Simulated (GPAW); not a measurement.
## AgI: what the settings do to the optical spectrum

Settings are changed, step by step, from a base run on AgI. The cell comes from an older database entry, whose edges can differ from later determinations, mostly by under a per cent.

Method: DFT, LDA, plane-wave PAW (GPAW data sets), scalar-relativistic, RPA, optical limit, in GPAW 26.7.0.

The database entry behind the starting cell differs from later determinations by our own check (about 0.3 % short), so it need not match the best structure at ambient conditions.

**1. The structure**

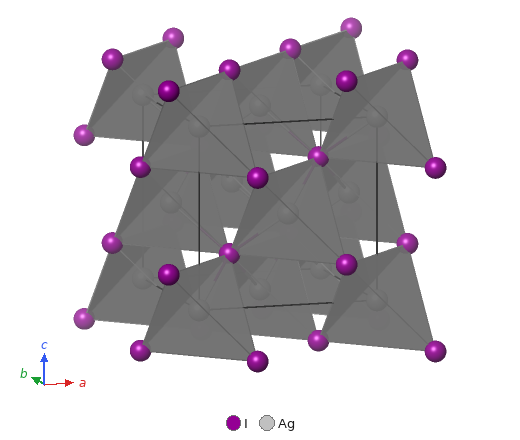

The cell as given, slightly off an axis (iodine purple, silver light grey). This picture shows the conventional cell, with its axes. Some periodic images of atoms are drawn too.

**2. Ground state**

The self-consistent density comes first; it also tells whether there is a gap, which decides the occupations and the need for a Drude term.

This step: DFT, LDA, plane-wave PAW (GPAW data sets), scalar-relativistic, ground state (GPAW 26.7.0).

The input, gs.py:

```python
from ase import Atoms
from ase.dft.bandgap import bandgap
from gpaw import GPAW, PW, FermiDirac

atoms = Atoms(['I', 'Ag'],
              cell=[[0.000000000000, 3.236500000000, 3.236500000000],
                    [3.236500000000, 0.000000000000, 3.236500000000],
                    [3.236500000000, 3.236500000000, 0.000000000000]],
              scaled_positions=[[0.750000000000, 0.750000000000, 0.750000000000],
                                [0.000000000000, 0.000000000000, 0.000000000000]],
              pbc=[True, True, True])
atoms.calc = GPAW(mode=PW(500), xc='LDA', kpts={'size': (6, 6, 6), 'gamma': True},
                  occupations=FermiDirac(0.05), maxiter=150, txt='gs.txt')
print('energy (eV)', atoms.get_potential_energy())
print('Fermi level (eV)', atoms.calc.get_fermi_level())
print('valence electrons', atoms.calc.get_number_of_electrons())
print('gap (eV)', bandgap(atoms.calc, output=None)[0])
print('direct gap (eV)', bandgap(atoms.calc, direct=True, output=None)[0])
atoms.calc.write('gs.gpw')
```

On the command line:

```bash
$ OMP_NUM_THREADS=1 python gs.py
```

Numbers of over 12 decimals in the logs are rounded to 6 here.

The program printed:

```text
__  _  _
 | _ |_)|_||  |
 |__||  | ||/\| - 26.7.0

Versions:
  Python: 3.12.14
  ASE:    3.29.0
  Numpy:  2.5.5
  Scipy:  1.18.1
  Libxc:  7.0.0

Input parameters:
  mode=PW(ecut=500.0),
  kpts=MonkhorstPack(size=(6, 6, 6), gamma=True),
  maxiter=150,
  occupations=Occupations(name='fermi-dirac', width=0.05, fixmagmom=False),
  xc=XC(name='LDA')

Diagonalizing LCAO Hamiltonian
Converting LCAO to pw mode

[...]
|          4 |        -1.472 |     2.000 |
|          5 |        -1.472 |     2.000 |
[...]
|         14 |         8.463 |     0.000 |
|         15 |         8.463 |     0.000 |

Gap: 1.054 eV
Transition (v -> c):
  (s=0, k=0, n=11, [0.00, 0.00, 0.00]) -> (s=0, k=0, n=12, [0.00, 0.00, 0.00])
No difference between direct/indirect transitions

--- standard output ---
energy (eV) -6.187227
Fermi level (eV) 3.393835
valence electrons 24.0
gap (eV) 1.054118
direct gap (eV) 1.054118
[key lines of the parts left out:]
Converged in 8 steps
Free energy:      -6.187228
dipole moment: (-15.191883, -15.191883, -15.191883)  # |e|*Ang
```

It took 5.9 s on 1 thread of Arm Neoverse V2, shared host; peak memory 0.14 GiB.

Read-outs, printed or worked out from the files:

```
energy                 : -6.187 eV
Fermi energy           : 3.394 eV
gap on the k-mesh      : 1.054 eV
direct gap on the mesh : 1.054 eV
electrons              : 24
```

There is a gap, 1.05 eV on this mesh (points off the mesh can give less), so no carriers' term is needed.

**3. Bands for the response**

The response needs many more empty bands than the density does.

This step: DFT, LDA, plane-wave PAW (GPAW data sets), scalar-relativistic, bands at fixed density (GPAW 26.7.0).

The input, nscf.py:

```python
from ase.dft.bandgap import bandgap
from gpaw import GPAW, FermiDirac

calc = GPAW('gs.gpw').fixed_density(kpts={'size': (10, 10, 10), 'gamma': True}, nbands=52, convergence={'bands': 46},
                                    occupations=FermiDirac(0.001), txt='nscf.txt')
print('gap (eV)', bandgap(calc, output=None)[0])
print('direct gap (eV)', bandgap(calc, direct=True, output=None)[0])
print('top band over the Fermi level (eV)', min(calc.get_eigenvalues(kpt=k)[45] for k in range(len(calc.get_ibz_k_points()))) - calc.get_fermi_level())
calc.write('full.gpw', mode='all')
```

On the command line:

```bash
$ OMP_NUM_THREADS=1 python nscf.py
```

The program printed:

```text
Diagonalizing LCAO Hamiltonian
Converting LCAO to pw mode
convergence criteria:
- Maximum integral of absolute [eigenst]ate change: 4e-08 eV^2 / valence electron
maximum number of iterations: 150

SCF iterations
|iter     |      energy | eigst |  dens |
|iter:   1||             | +3.63 |       |
|iter:   2||             | +2.23 |       |
|iter:   3||             | +1.19 |       |
[...]
|iter:  11||             | -6.65 |       |
|iter:  12||             | -7.35 |       |
|iter:  13||             | -7.87c|       |
SCF steps: 13
  __  _  _
 | _ |_)|_||  |
 |__||  | ||/\| - 26.7.0

Versions:
  Python: 3.12.14
  ASE:    3.29.0
  Numpy:  2.5.5
  Scipy:  1.18.1
  Libxc:  7.0.0

Input parameters:
  mode=PW(ecut=500.0),
  convergence={'bands': 46},
  gpts=array([24, 24, 24]),
  kpts=MonkhorstPack(size=(10, 10, 10), gamma=True),
  maxiter=150,
  nbands=52,
  occupations=Occupations(name='fermi-dirac', width=0.001, fixmagmom=False),
  parallel={},
  xc=XC(name='LDA')

--- standard output ---
gap (eV) 1.054118
direct gap (eV) 1.054118
top band over the Fermi level (eV) 31.695620
```

Wall time 74 s (1 thread); peak memory 0.24 GiB.

**4. Dielectric function, RPA**

Transitions between filled and empty bands, summed over the zone, give the optical response, so mesh, band count and broadening shape it.

The induced potential is part of this response.

This step: DFT, LDA, plane-wave PAW (GPAW data sets), scalar-relativistic, RPA, optical limit (GPAW 26.7.0).

The input, df.py:

```python
from gpaw.response.df import DielectricFunction

df = DielectricFunction('full.gpw', frequencies={'type': 'nonlinear', 'domega0': 0.03, 'omega2': 8},
                        ecut=30,
                        eta=0.1,
                        nbands=46,
                        txt='df.txt')
for direction in ['x']:
    df.get_dielectric_function(xc='RPA', direction=direction, filename=f'df_{direction}.csv')
```

On the command line:

```bash
$ OMP_NUM_THREADS=1 python df.py
```

The program printed:

```text
Using integrator: PointIntegrator
NonLinearFrequencyDescriptor(from 0.000 to 89.005 eV, 530 points)
Nonperiodic BCs:  [False False False]
Using integrator: PointIntegrator
NonLinearFrequencyDescriptor(from 0.000 to 89.005 eV, 530 points)
Nonperiodic BCs:  [False False False]

Calculating chi0 body with:
    Ground state adapter containing:
    Number of spins: 1
    Number of kpoints: 1000
    Number of irreducible kpoints: 47
    Number of completely occupied states: 12
    Number of partially occupied states: 12

    Linear response parametrization:
    q_c: [0.0, 0.0, 0.0]
[...]
Calculating chi0 optical extensions with:
    Ground state adapter containing:
    Number of spins: 1
    Number of kpoints: 1000
    Number of irreducible kpoints: 47
    Number of completely occupied states: 12
    Number of partially occupied states: 12

    Linear response parametrization:
    Number of frequency points: 530
    Planewave cutoff: 30.0
    Number of bands: 46
    Number of planewaves: 27
    Broadening (eta): 0.1
Integrating chi0 head and wings.

Symmetries of q_c:
    Direct symmetries (Uq -> q): 24
    Indirect symmetries (TUq -> q): 24
In total 48 allowed symmetries.

47 groups of equivalent kpoints. 95.3% reduction.

Integral kind: spectral function wings
```

Wall time 11 s (1 thread); peak memory 0.25 GiB.

Read-outs, printed or worked out from the files:

```
electronic dielectric constant ε∞, mean over x, y and z (by symmetry where fewer were run) : 5.567
centre of weight of the strongest loss peak in the window                                  : 15.93 eV
```

The Im ε, E ∥ x has structure finer than the step of the table below, so its rows give means over 1 eV, whole bins alone (the curve runs from 0 to 29.9 eV). Peaks (eV: height): 1.6: 2.41, 3.3: 4.74, 3.7: 4.75, 4.6: 3.78, 5.2: 7.14, 6.4: 5.56.

Sum at mesh points, not converged in k; values under the direct gap are tails of Lorentzian lines. Table of Im ε, E ∥ x by photon energy; means over each step:

| photon energy (eV) | Im ε, E ∥ x |
| --- | --- |
| 1 | 0.499 |
| 2 | 1.59 |
| 3 | 2.87 |
| 4 | 3.48 |
| 5 | 4.69 |
| 6 | 4.77 |
| 7 | 5.02 |
| 8 | 3.80 |
| 9 | 2.04 |
| 10 | 1.85 |
| 11 | 1.37 |
| 12 | 0.948 |
| 13 | 0.751 |
| 14 | 0.706 |
| 15 | 0.836 |
| 16 | 0.698 |
| 17 | 0.632 |
| 18 | 0.533 |
| 19 | 0.413 |
| 20 | 0.456 |
| 21 | 0.403 |
| 22 | 0.383 |
| 23 | 0.354 |
| 24 | 0.306 |
| 25 | 0.283 |
| 26 | 0.285 |
| 27 | 0.272 |
| 28 | 0.276 |
| 29 | 0.250 |

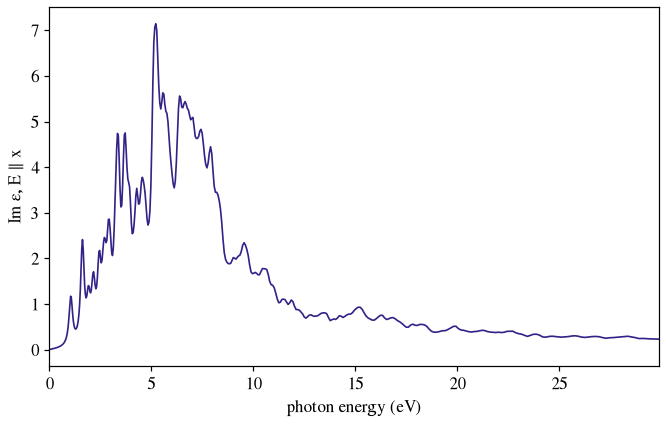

Im ε, E ∥ x, plotted against photon energy.

**5. Local-field cutoff, 20 eV**

Local fields come from the short-wavelength part of the response; the cutoff sets how many plane waves describe it.

df.py: that of step 4 with these lines changed.

```diff
@@ -3,3 +3,3 @@
 df = DielectricFunction('full.gpw', frequencies={'type': 'nonlinear', 'domega0': 0.03, 'omega2': 8},
-                        ecut=30,
+                        ecut=20,
                         eta=0.1,
```

On the command line:

```bash
$ OMP_NUM_THREADS=1 python df.py
```

The program printed:

```text
Using integrator: PointIntegrator
NonLinearFrequencyDescriptor(from 0.000 to 89.005 eV, 530 points)
Nonperiodic BCs:  [False False False]
Using integrator: PointIntegrator
NonLinearFrequencyDescriptor(from 0.000 to 89.005 eV, 530 points)
Nonperiodic BCs:  [False False False]

Calculating chi0 body with:
    Ground state adapter containing:
    Number of spins: 1
    Number of kpoints: 1000
    Number of irreducible kpoints: 47
    Number of completely occupied states: 12
    Number of partially occupied states: 12

    Linear response parametrization:
    q_c: [0.0, 0.0, 0.0]
[...]
Calculating chi0 optical extensions with:
    Ground state adapter containing:
    Number of spins: 1
    Number of kpoints: 1000
    Number of irreducible kpoints: 47
    Number of completely occupied states: 12
    Number of partially occupied states: 12

    Linear response parametrization:
    Number of frequency points: 530
    Planewave cutoff: 20.0
    Number of bands: 46
    Number of planewaves: 15
    Broadening (eta): 0.1
Integrating chi0 head and wings.

Symmetries of q_c:
    Direct symmetries (Uq -> q): 24
    Indirect symmetries (TUq -> q): 24
In total 48 allowed symmetries.

47 groups of equivalent kpoints. 95.3% reduction.

Integral kind: spectral function wings
```

Run time: 11 s. Hardware: 1 thread; peak memory 0.24 GiB.

This step gave:

| Quantity | Value |
| --- | --- |
| electronic dielectric constant ε∞, mean over x, y and z (by symmetry where fewer were run) | 5.577 |
| centre of weight of the strongest loss peak in the window | 16.26 eV |

The local-field cutoff is low, so local fields may not be converged.

The Im ε has structure finer than the step of the table below, so its rows give means over 2 eV, whole bins alone (the curve runs from 0 to 29.9 eV). Peaks (eV: height): base run 1.6: 2.41, 3.3: 4.74, 3.7: 4.75, 4.6: 3.78, 5.2: 7.14, 6.4: 5.56; local-field cutoff, 20 eV 1.6: 2.44, 3.3: 4.84, 3.7: 4.77, 4.6: 3.73, 5.2: 6.91, 6.4: 5.48.

The runs together. Table of Im ε by photon energy; means over each step:

| photon energy (eV) | base run | local-field cutoff, 20 eV |
| --- | --- | --- |
| 2 | 1.57 | 1.60 |
| 4 | 3.40 | 3.40 |
| 6 | 5.22 | 5.11 |
| 8 | 3.59 | 3.61 |
| 10 | 1.84 | 1.86 |
| 12 | 0.941 | 0.953 |
| 14 | 0.744 | 0.763 |
| 16 | 0.740 | 0.758 |
| 18 | 0.517 | 0.537 |
| 20 | 0.428 | 0.456 |
| 22 | 0.391 | 0.414 |
| 24 | 0.305 | 0.325 |
| 26 | 0.283 | 0.302 |
| 28 | 0.268 | 0.275 |

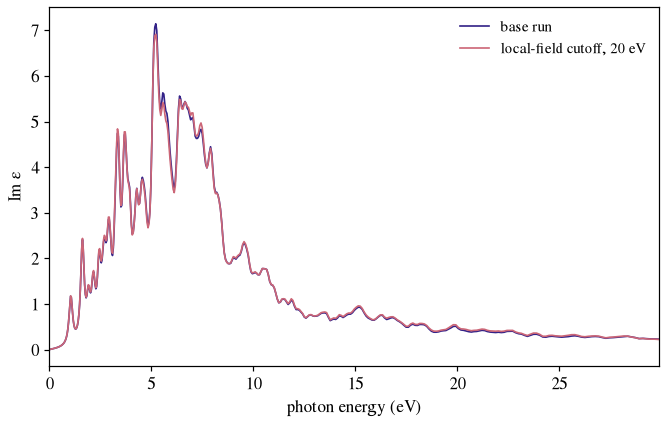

Im ε, plotted against photon energy.

ε∞ hardly moves (5.567 to 5.577) and the centre of weight of the strongest loss peak goes from 15.9 to 16.3 eV, at about the same cost with the bands' step included (this step alone took 11 s, against 11 s).

**6. Fewer bands**

The geometry of step 4 again, with the band count changed.

How many empty bands does the window need?

The input, df.py:

```python
from gpaw.response.df import DielectricFunction

df = DielectricFunction('full.gpw', frequencies={'type': 'nonlinear', 'domega0': 0.03, 'omega2': 8},
                        ecut=30,
                        eta=0.1,
                        nbands=23,
                        txt='df.txt')
for direction in ['x']:
    df.get_dielectric_function(xc='RPA', direction=direction, filename=f'df_{direction}.csv')
```

On the command line:

```bash
$ OMP_NUM_THREADS=1 python df.py
```

The program printed:

```text
Using integrator: PointIntegrator
NonLinearFrequencyDescriptor(from 0.000 to 71.584 eV, 508 points)
Nonperiodic BCs:  [False False False]
Using integrator: PointIntegrator
NonLinearFrequencyDescriptor(from 0.000 to 71.584 eV, 508 points)
Nonperiodic BCs:  [False False False]

Calculating chi0 body with:
    Ground state adapter containing:
    Number of spins: 1
    Number of kpoints: 1000
    Number of irreducible kpoints: 47
    Number of completely occupied states: 12
    Number of partially occupied states: 12

    Linear response parametrization:
    q_c: [0.0, 0.0, 0.0]
[...]
Calculating chi0 optical extensions with:
    Ground state adapter containing:
    Number of spins: 1
    Number of kpoints: 1000
    Number of irreducible kpoints: 47
    Number of completely occupied states: 12
    Number of partially occupied states: 12

    Linear response parametrization:
    Number of frequency points: 508
    Planewave cutoff: 30.0
    Number of bands: 23
    Number of planewaves: 27
    Broadening (eta): 0.1
Integrating chi0 head and wings.

Symmetries of q_c:
    Direct symmetries (Uq -> q): 24
    Indirect symmetries (TUq -> q): 24
In total 48 allowed symmetries.

47 groups of equivalent kpoints. 95.3% reduction.

Integral kind: spectral function wings
```

It took 6.2 s on 1 thread; peak memory 0.24 GiB.

Read-outs, printed or worked out from the files:

```
electronic dielectric constant ε∞, mean over x, y and z (by symmetry where fewer were run) : 5.495
main peak of Im epsilon, first axis                                                        : 5.214 eV
```

The runs together. Im ε against photon energy; read off at these points:

| photon energy (eV) | base run | fewer bands |
| --- | --- | --- |
| 0.0 | 0 | 0 |
| 2.0 | 1.27 | 1.27 |
| 3.3 | 4.37 | 4.33 |
| 3.7 | 4.73 | 4.68 |
| 4.0 | 3.01 | 2.99 |
| 4.6 | 3.72 | 3.68 |
| 5.2 | 7.11 | 6.97 |
| 6.0 | 3.94 | 3.88 |
| 6.4 | 5.54 | 5.38 |
| 8.0 | 4.08 | 4.13 |
| 10.0 | 1.67 | 1.75 |
| 12.0 | 0.979 | - |
| 14.0 | 0.666 | - |
| 16.0 | 0.667 | - |
| 18.0 | 0.531 | - |
| 20.0 | 0.486 | - |
| 22.0 | 0.380 | - |
| 24.0 | 0.322 | - |
| 26.0 | 0.285 | - |
| 28.0 | 0.278 | - |

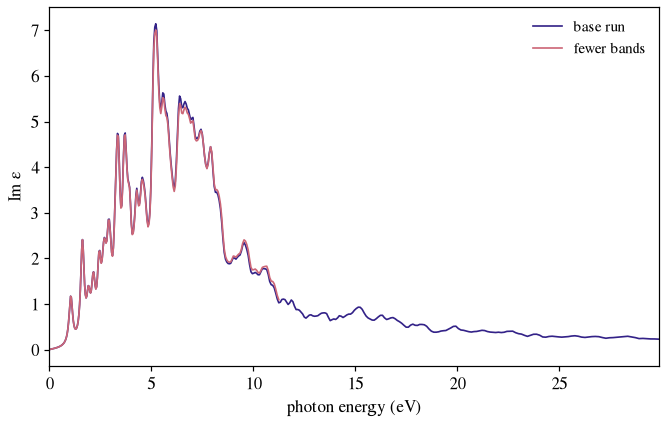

Im ε, plotted against photon energy.

ε∞ goes from 5.57 to 5.50, at about the same cost with the bands' step included (this step alone took 6.2 s, against 11 s).

The most distinct maxima of the Im ε (base run) lie at 3.3, 3.7, 4.6, 5.2 and 6.4 eV, the highest at 5.22 eV. 

**7. Scissors of 2 eV**

The gap is opened by hand; the transitions move up and the static response falls.

df.py: that of step 6 with these lines changed.

```diff
@@ -5,3 +5,4 @@
                         eta=0.1,
-                        nbands=23,
+                        nbands=46,
+                        eshift=2,
                         txt='df.txt')
```

On the command line:

```bash
$ OMP_NUM_THREADS=1 python df.py
```

The program printed:

```text
Using integrator: PointIntegrator
NonLinearFrequencyDescriptor(from 0.000 to 89.005 eV, 530 points)
Nonperiodic BCs:  [False False False]
Using integrator: PointIntegrator
NonLinearFrequencyDescriptor(from 0.000 to 89.005 eV, 530 points)
Nonperiodic BCs:  [False False False]

Calculating chi0 body with:
    Ground state adapter containing:
    Number of spins: 1
    Number of kpoints: 1000
    Number of irreducible kpoints: 47
    Number of completely occupied states: 12
    Number of partially occupied states: 12

    Linear response parametrization:
    q_c: [0.0, 0.0, 0.0]
[...]
Calculating chi0 optical extensions with:
    Ground state adapter containing:
    Number of spins: 1
    Number of kpoints: 1000
    Number of irreducible kpoints: 47
    Number of completely occupied states: 12
    Number of partially occupied states: 12

    Linear response parametrization:
    Number of frequency points: 530
    Planewave cutoff: 30.0
    Number of bands: 46
    Number of planewaves: 27
    Broadening (eta): 0.1
Integrating chi0 head and wings.

Symmetries of q_c:
    Direct symmetries (Uq -> q): 24
    Indirect symmetries (TUq -> q): 24
In total 48 allowed symmetries.

47 groups of equivalent kpoints. 95.3% reduction.

Integral kind: spectral function wings
```

Elapsed: 11 s, on 1 thread; peak memory 0.25 GiB.

Read-outs, printed or worked out from the files:

* electronic dielectric constant ε∞, mean over x, y and z (by symmetry where fewer were run): 4.164
* main peak of Im epsilon, first axis: 7.205 eV
* centre of weight of the strongest loss peak in the window: 18.78 eV

The Im ε has structure finer than the step of the table below, so its rows give means over 2 eV, whole bins alone (the curve runs from 0 to 29.9 eV). Peaks (eV: height): base run 1.6: 2.41, 3.3: 4.74, 3.7: 4.75, 4.6: 3.78, 5.2: 7.14, 6.4: 5.56; scissors of 2 eV 3.6: 2.35, 5.4: 4.71, 5.7: 4.74, 6.5: 3.80, 7.2: 7.16, 8.4: 5.58.

The runs together. Table of Im ε by photon energy; means over each step:

| photon energy (eV) | base run | scissors of 2 eV |
| --- | --- | --- |
| 2 | 1.57 | 0.106 |
| 4 | 3.40 | 1.59 |
| 6 | 5.22 | 3.42 |
| 8 | 3.59 | 5.25 |
| 10 | 1.84 | 3.65 |
| 12 | 0.941 | 1.88 |
| 14 | 0.744 | 0.966 |
| 16 | 0.740 | 0.760 |
| 18 | 0.517 | 0.756 |
| 20 | 0.428 | 0.533 |
| 22 | 0.391 | 0.442 |
| 24 | 0.305 | 0.405 |
| 26 | 0.283 | 0.317 |
| 28 | 0.268 | 0.295 |

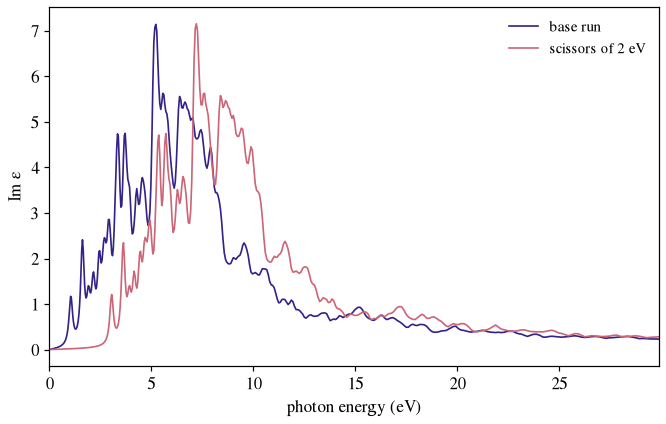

Im ε, plotted against photon energy.

ε∞ goes from 5.57 to 4.16 and the centre of weight of the strongest loss peak goes from 15.9 to 18.8 eV, at about the same cost with the bands' step included (this step alone took 11 s, against 11 s).

(Part 1 of 2 ends here.)

[Machine, clock and banner lines and Python warnings are left out of the logs.]

[Logs are printed without paths, hosts, clocks, repeated set-up lines and the standing remarks that a program may print on its own settings, such as how far it seeks lower states.]

[Hosts, paths, dates, database ids (printed as entryN), source tags and the programs' standing remarks are cut or masked in the printed files.]
